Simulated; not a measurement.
# InGa3N4: single-point calculation

InGa3N4 (P3m1, 8 atoms in the cell), computed with DFT r2SCAN, scalar-relativistic, plane waves, PAW, no spin polarisation.

The structure derives from a Materials Project entry. It belongs to a series of runs on one base structure; here: strain +0.000 along x and y, +0.080 along z, atoms carried along. Figures and captions count atoms from 1; the log counts them from 0 in places.

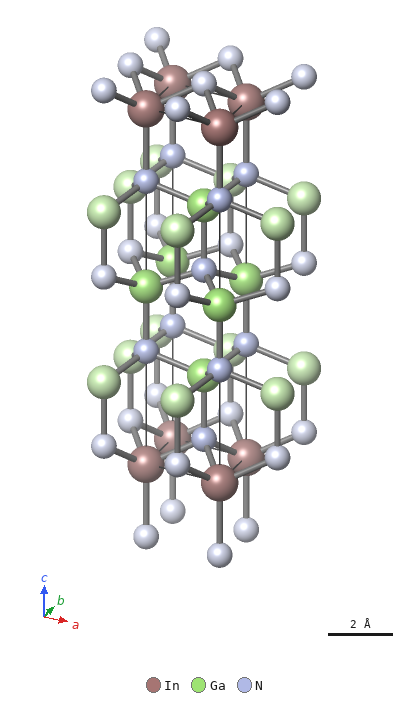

The input geometry (ball-and-stick view of the cell of the calculation, seen slightly off an axis; neighbours outside the cell are drawn fainter). An atom can appear more than once, as a periodic image. Near neighbours in the periodic cell (some may lie outside the picture): In has 4 N at 2.11 to 2.35 Å; Ga has 4 N at 2.00 to 2.10 Å; N has 1 Ga at 2.08 Å and 3 In at 2.11 Å; N has 4 Ga at 2.00 to 2.10 Å; N has 3 Ga at 2.00 Å and 1 In at 2.35 Å.

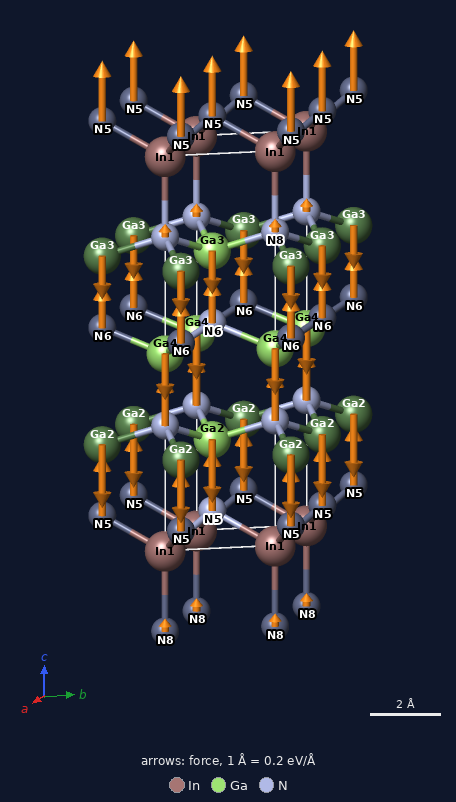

Forces on the atoms as orange arrows (ball-and-stick view of the cell of the calculation, seen slightly off an axis; neighbours outside the cell are drawn fainter; atoms are numbered from 1 in the order of the input). The largest act on Ga2 (0.37 eV/Å); N5 (0.35 eV/Å); N7 (0.29 eV/Å); Ga4 (0.27 eV/Å), among others. The geometry is not a stationary point of this energy.

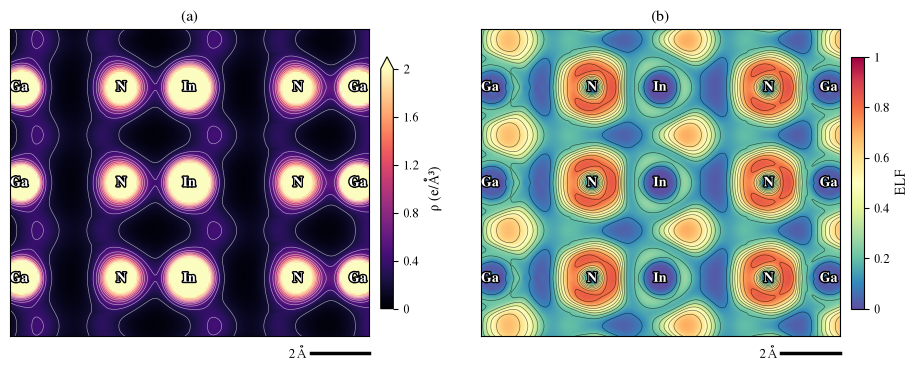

(a) valence charge density (pseudo); (b) electron localisation function on the (11̄0) plane of the conventional cell. Atoms in the plane: In, Ga and N. Ga–N (2.10 Å): ρ is about 0.58 e/Å³ halfway; the ELF is about 0.45 at the midpoint. In–N (2.35 Å): ρ at the midpoint is about 0.41 e/Å³; the ELF is about 0.25 at the midpoint. Away from the nuclei the density in this plane falls to 0.04 e/Å³ at its lowest. In a PAW calculation such maps are meaningful between the atoms, not at the nuclei.

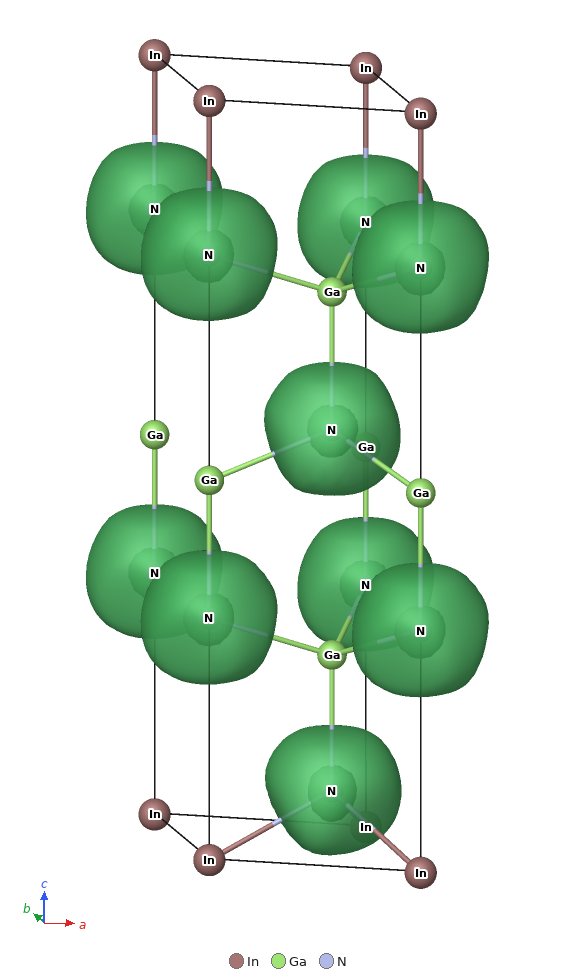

Isosurface of the ELF at 0.6 (green), seen slightly off an axis. Only the valence region is drawn (cores and ρ < 0.01 e/Å³ removed). Sticks mark near contacts. The outline is the cell set on symmetry axes. Values along the shortest contacts: Ga–N (2.00 Å): the ELF is about 0.50 at the midpoint. In–N (2.11 Å): the ELF is about 0.25 at the midpoint.

These pictures come from the run below.

## Input file
```yaml
crystal:
  lattice:
    - [3.2668963969, 0.0, 0.0]
    - [-1.6334481985, 2.8292152712, 0.0]
    - [0.0, 0.0, 11.5762530087]
  atoms:
    - { symbol: In, position: [0.0, 0.0, 0.998179712] }
    - { symbol: Ga, position: [0.6666666667, 0.3333333333, 0.2594853145] }
    - { symbol: Ga, position: [0.6666666667, 0.3333333333, 0.7377092303] }
    - { symbol: Ga, position: [0.0, 0.0, 0.4984600073] }
    - { symbol: "N", position: [0.6666666667, 0.3333333333, 0.0800988601] }
    - { symbol: "N", position: [0.6666666667, 0.3333333333, 0.5559748539] }
    - { symbol: "N", position: [0.0, 0.0, 0.3167826182] }
    - { symbol: "N", position: [0.0, 0.0, 0.7951104036] }
basis:
  ecutwfc: 500
kpoints:
  mp_grid: { grid: [12, 12, 4] }
hamiltonian:
  xc: r2scan
scf:
  occupations: { method: gaussian, width: 0.05 }
output:
  forces: true
  stress: true
  eigenvalues: true
  write_density: true
  write_potential: true
  elf: true
  volumetric_format: npy
```

Launched with:
```bash
dft run input.yaml --threads 2 --pin off --max-ram 5120MiB --backend cpu --events-out ev --progress --plain --runs-dir out
```

## Output
```
Engine: dft, x86_64-unknown-linux-gnu
Pseudopotentials: kind: paw
Pseudopotential: In, paw, valence charge 13, recommended cutoff 500 eV (meta_gga), In.paw
Pseudopotential: Ga, paw, valence charge 13, recommended cutoff 500 eV (meta_gga), Ga.paw
Pseudopotential: N, paw, valence charge 5, recommended cutoff 500 eV (meta_gga), N.paw
Functional definition: r2SCAN
  parameter k0 = 0.174
  parameter k1 = 0.065
  parameter a1 = 4.9479
  exchange = r2scan_x(k0 = k0, k1 = k1, a1 = a1)
  correlation = r2scan_c
Crystal: 8 atoms, lattice volume = 106.996 Å³
Basis set: ecut = 500 eV, 2701 PW (Γ), exchange–correlation on 96×96×360 points (64 copies of the dense FFT grid, shifted against one another)
Bands: 44, of which v1, the nominal top of the filled ones, is band 36 counted from 1 (35 counted from 0)
Symmetry: 6 space group operations
Space group: P3m1 (ITA 156), of the structure as read, at distance tolerance 4.7e-5 Å
k-points: 69 of 576 (time reversal used)
Non-local potential: In, projectors of the file, l = 0: 2, l = 1: 2, l = 2: 2, l = 3: 2
Non-local potential: Ga, projectors of the file, l = 0: 2, l = 1: 2, l = 2: 3, l = 3: 1
Non-local potential: N, projectors of the file, l = 0: 2, l = 1: 2, l = 2: 1
PAW form: soft (Blöchl's): semilocal exchange-correlation on the pseudo side does not see the compensation charge
PAW frozen core: In, regenerated for the run's functional (the file was generated under x = pbe(κ = 0.804, μ = 0.2195149727645171), c = pbe(β = 0.06672455060314922))
PAW frozen core: Ga, regenerated for the run's functional (the file was generated under x = pbe(κ = 0.804, μ = 0.2195149727645171), c = pbe(β = 0.06672455060314922))
PAW frozen core: N, regenerated for the run's functional (the file was generated under x = pbe(κ = 0.804, μ = 0.2195149727645171), c = pbe(β = 0.06672455060314922))
PAW one-centre angular grid: In, 590 points (default); XC on 289 of its mesh's 2783 points in the sphere
PAW one-centre angular grid: Ga, 590 points (default); XC on 160 Gauss nodes
PAW one-centre angular grid: N, 302 points (default); XC on 160 Gauss nodes
Initial density: superposition of atomic densities (neutral atoms: chi_scale 0, normalization atom), corrected by the library's trained network
Initial wavefunctions: pseudopotential atomic-orbital guess
Functional: x = r2scan, c = r2scan; τ floored in thin density (d = 2e-4 eV/Å³)
SCF iter   1: F=—  HF=-18524.724549 eV  |F-HF|=—  |Δ(HF+E_count)|=         —  Δρ=1.14e-2  dr2=7.30e-2  dr2_τ=2.74e-1  ethr=1.77e-3  ⟨swp⟩=6.5  Hψ=11514  notcnv=0  defer=3
preconditioner: auto → Resta (q_TF=auto, 2.554 Å⁻¹)  ε∞=4.4  [insulator: Δε(μ)=0.327 eV  Ē_g=16.516 eV  σ=0.050 eV  W_gap=1.00  n_scr=38 (ndim 8)  ℏωp=30.5 eV  f_vac=0.010  D(μ)=0.00/eV (n_scr^D=0)  ε∞_Penn≈4.4]
SCF iter   2: F=—  HF=-18524.812520 eV  |F-HF|=—  |Δ(HF+E_count)|=   8.80e-2  Δρ=5.41e-3  dr2=1.99e-2  dr2_τ=8.31e-4  ethr=1.01e-4  ⟨swp⟩=2.4  Hψ=6437  notcnv=0  defer=249
SCF iter   3: F=—  HF=-18524.811351 eV  |F-HF|=—  |Δ(HF+E_count)|=   1.17e-3  Δρ=3.16e-3  dr2=4.87e-3  dr2_τ=2.14e-4  ethr=2.77e-5  ⟨swp⟩=3.0  Hψ=5489  notcnv=0  defer=249
SCF iter   4: F=—  HF=-18524.811411 eV  |F-HF|=—  |Δ(HF+E_count)|=   5.96e-5  Δρ=3.27e-4  dr2=1.16e-4  dr2_τ=2.80e-5  ethr=6.76e-6  ⟨swp⟩=2.0  Hψ=5271  notcnv=0  defer=249
SCF iter   5: F=—  HF=-18524.811464 eV  |F-HF|=—  |Δ(HF+E_count)|=   5.36e-5  Δρ=1.50e-4  dr2=1.84e-5  dr2_τ=2.04e-6  ethr=1.62e-7  ⟨swp⟩=2.0  Hψ=5085  notcnv=0  defer=249
SCF iter   6: F=—  HF=-18524.811476 eV  |F-HF|=—  |Δ(HF+E_count)|=   1.11e-5  Δρ=6.46e-5  dr2=5.62e-6  dr2_τ=5.00e-7  ethr=2.55e-8  ⟨swp⟩=2.0  Hψ=5217  notcnv=0  defer=249
SCF iter   7: F=—  HF=-18524.811475 eV  |F-HF|=—  |Δ(HF+E_count)|=   5.85e-7  Δρ=1.69e-5  dr2=2.99e-7  dr2_τ=3.15e-8  ethr=7.81e-9  ⟨swp⟩=2.0  Hψ=5181  notcnv=0  defer=249
SCF iter   8: F=-18524.811475 eV  HF=-18524.811475 eV  |F-HF|=3.74e-9  |Δ(HF+E_count)|=   2.55e-8  Δρ=5.97e-6  dr2=3.34e-8  dr2_τ=2.79e-9  ethr=1.39e-10  ⟨swp⟩=14.3  Hψ=21928  notcnv=0
SCF 1 converged in 8 iterations: F = -18524.811475 eV  dr2 = 3.34e-8
  greatest PAW one-centre occupation: 0.995 electrons in one spin orbital (limit 2), on the Ga atom at site 3 (counted from 0), in its partial waves of l = 2
SCF converged after 8 iterations
Free energy (F): -18524.811475 eV
Harris-Foulkes:  -18524.811475 eV  (|F-HF|=3.74e-9)
Internal energy: -18524.811475 eV  (E = F + TS)
E sigma→0 (E₀):  -18524.811475 eV
Entropy (-TS):   -0.000000 eV (-0.000 meV/atom)
Fermi energy:    8.944837 eV
--- Per-component energies (eV) ---
  E_band       = -131.393258
  E_kinetic    = 1102.271818
  E_local      = -7488.859379  (includes V_loc(G=0)·N_el)
  E_nonlocal   = 1843.908726
  E_hartree    = 3342.825111
  E_xc         = -619.655446
  E_vxc        = -613.467924  (∫ρ·V_xc dr)
  E_paw        = -10728.974802  (= ΣΔE_a)
  E_vpaw       = -1696.303607  (= ΣTr[D̂ρ^β])
  E_aug_tail   = -0.000068  (compensation charges beyond the density's cutoff)
  E_vtau       = 35.403023  (kinetic-family band-sum trace: ∫τ·v_τ [+ j·A + Jᵃ·Aᵃ] dr)
  E_ewald      = -5975.215512
  E_core_change = -1.111922  (= ΣΔE_core)
  E_smearing   = -0.000000  (= −TS)
  E_closure    = 0.000000  (closes the sum)
  Σ components = -18524.811475   (vs F -18524.811475, Δ=0.00e0)
--- Forces (eV/Å), atoms counted from 1 ---
  atom   1  In     0.00000000     0.00000000    -0.07422190
  atom   2  Ga    -0.00000000    -0.00000000    -0.37243090
  atom   3  Ga    -0.00000000    -0.00000000    -0.25570486
  atom   4  Ga     0.00000000     0.00000000    -0.27273834
  atom   5  N      0.00000000     0.00000000     0.35408406
  atom   6  N      0.00000000    -0.00000000     0.25590330
  atom   7  N      0.00000000     0.00000000     0.28863207
  atom   8  N      0.00000000     0.00000000     0.07655904
  max |Σ_I F_I| component: 8.25e-5 eV/Å
--- Stress (GPa, compression-positive) ---
       -4.106033       0.000000      -0.000000
       -0.000000      -4.106033       0.000000
       -0.000000       0.000000     -23.965583
  P = ⅓ Tr σ = -10.7259 GPa (-107.259 kbar)
--- Band table (eV; the first three rows and the last of 69) ---
  k-point 0: bands = ["-7.5701", "-7.2835", "-7.1571", "-6.9454", "-5.7094", "-5.7094", "-5.6265", "-5.6265", "-5.5998", "-5.5112", "-5.5112", "-5.4911", "-5.4911", "-5.4445", "-5.4445", "-5.3970", "-5.3970", "-5.2849", "-5.2849", "-5.2192", "-5.1262", "-5.0095", "-5.0095", "-4.2894", "1.8238", "4.1830", "4.3923", "7.5221", "7.5221", "7.8388", "7.8388", "8.0349", "8.0752", "8.0752", "8.7997", "8.7997", "9.0748", "11.9644", "12.1514", "12.7161", "15.6133", "16.8125", "17.0472", "18.0783"]
  k-point 1: bands = ["-7.5604", "-7.3054", "-7.1471", "-6.9447", "-5.7094", "-5.7094", "-5.6265", "-5.6265", "-5.5823", "-5.5113", "-5.5113", "-5.4908", "-5.4908", "-5.4447", "-5.4447", "-5.3970", "-5.3970", "-5.3677", "-5.2849", "-5.2849", "-5.0095", "-5.0095", "-4.9175", "-4.3747", "2.0177", "3.3398", "5.3189", "7.3892", "7.5302", "7.5302", "7.8137", "7.8137", "8.0949", "8.0949", "8.7969", "8.7969", "9.6543", "11.4411", "12.4459", "12.7367", "15.6321", "16.9097", "17.0687", "17.8795"]
  k-point 2: bands = ["-7.5495", "-7.3265", "-7.1392", "-6.9440", "-5.7095", "-5.7095", "-5.6265", "-5.6265", "-5.5499", "-5.5114", "-5.5114", "-5.4905", "-5.4905", "-5.4571", "-5.4448", "-5.4448", "-5.3971", "-5.3971", "-5.2849", "-5.2849", "-5.0095", "-5.0095", "-4.7167", "-4.5261", "2.5298", "2.5812", "6.2918", "6.4543", "7.5393", "7.5393", "7.7903", "7.7903", "8.1121", "8.1121", "8.7941", "8.7941", "10.2583", "10.9126", "12.5467", "12.7712", "15.6519", "16.9497", "17.2591", "17.5717"]
  k-point 68: bands = ["-7.1618", "-6.9732", "-6.9693", "-6.8556", "-5.6434", "-5.5621", "-5.5481", "-5.5404", "-5.5050", "-5.4595", "-5.4499", "-5.4337", "-5.4001", "-5.3696", "-5.3282", "-5.3058", "-5.2672", "-5.1185", "-5.0922", "-5.0791", "-3.8110", "-3.7472", "-3.6879", "-2.7363", "2.6738", "2.7552", "2.8908", "3.7932", "3.8710", "4.1807", "5.1889", "5.6908", "6.1377", "6.3545", "6.3567", "6.4522", "13.5600", "13.9465", "14.3487", "14.4138", "14.8724", "14.9869", "16.2076", "16.6125"]
```

## Key numbers

| quantity | value |
| --- | --- |
| outcome | converged |
| space group (tolerance 0.01 Å) | P3m1 (156) |
| electrons treated | 72 |
| free energy | −18524.8115 eV |
| Fermi energy | 8.945 eV |
| gap on the k-point mesh | 0.28 eV |
| pressure | −10.73 GPa |
| largest force (length of the vector) | 0.372 eV/Å |
| hardware | 2 threads of Intel Xeon @ 2.50GHz (Skylake/Cascade Lake), 189 GiB of memory available, shared host |
| wall time | 77 s (CPU time 2.5 min) |
| peak memory | 0.74 GiB |
